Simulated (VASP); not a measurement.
# Where the states of Ni₃Sn₄ lie

Ni₃Sn₄ in the monoclinic space group C2/m, with a = 11.984 Å, b = 3.998 Å, c = 5.145 Å and β = 105.4°. An LDA calculation by VASP (8 × 6 × 8 k-points). Zero is the Fermi level.

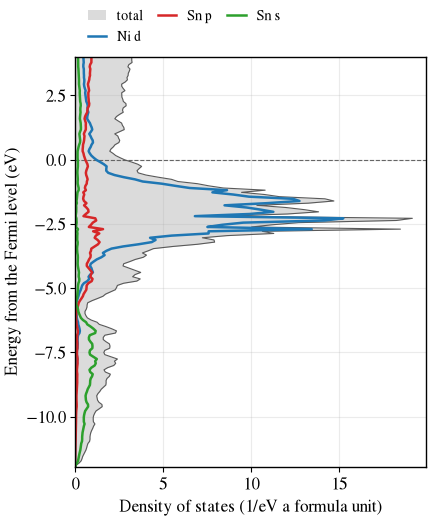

The density of states at the Fermi level is 2.8 per eV and formula unit. That is little beside the 7.9 that the 2 eV below average. Free of electron–phonon enhancement, the electronic heat capacity that goes with it has γ = 6.5 mJ/(mol K²). The run allowed for magnetic moments and ended with none. The curves by orbital count only what lies inside spheres round the atoms. Spin–orbit coupling is left out; with Sn in the crystal it would split and shift some of these bands.

Cost of the run (VASP, SCF and DOS, LDA, spin-polarised, Ni3Sn4, 7 atoms, k-mesh 8×6×8, cutoff 400 eV): 3 min of wall time on 4 MPI ranks of Intel Xeon 6975P-C (Granite Rapids), shared host.
